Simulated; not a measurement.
# How the atoms sit in SrTeO₃

SrTeO₃, monoclinic, space group P2₁/c (No. 14), a = 6.796 Å, b = 7.237 Å, c = 8.717 Å and β = 126.7°. Cell and atoms were relaxed with r²SCAN.

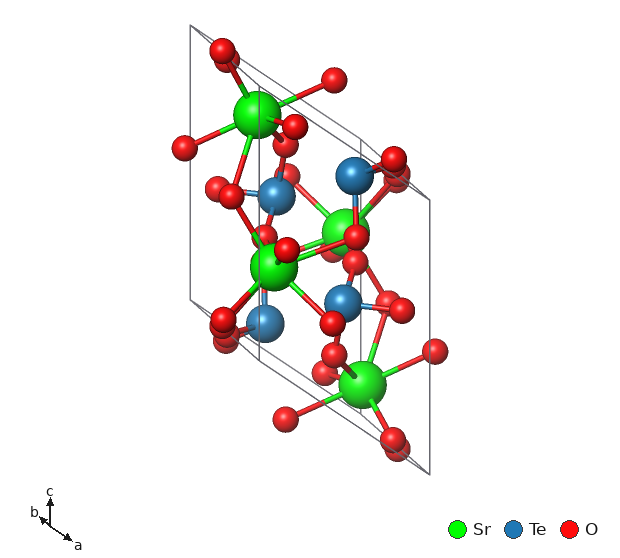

The frame is the conventional cell. Atoms beyond the cell are drawn where they complete the neighbours of those inside.

## Questions

1. How many O atoms surround each Sr, and how far away?
2. How many O atoms surround each Te, and how far away?

## Answers

1. Seven O, 2.53–2.81 Å away.
2. Three O, 1.86–1.88 Å away.

The run says nothing on whether this crystal structure is the stable one.

The run (cell relaxation, r2SCAN, SrTeO3, 20 atoms, k-mesh 5×4×4, cutoff 500 eV) took 4.9 min on 4 threads of Arm Neoverse V1, shared host.
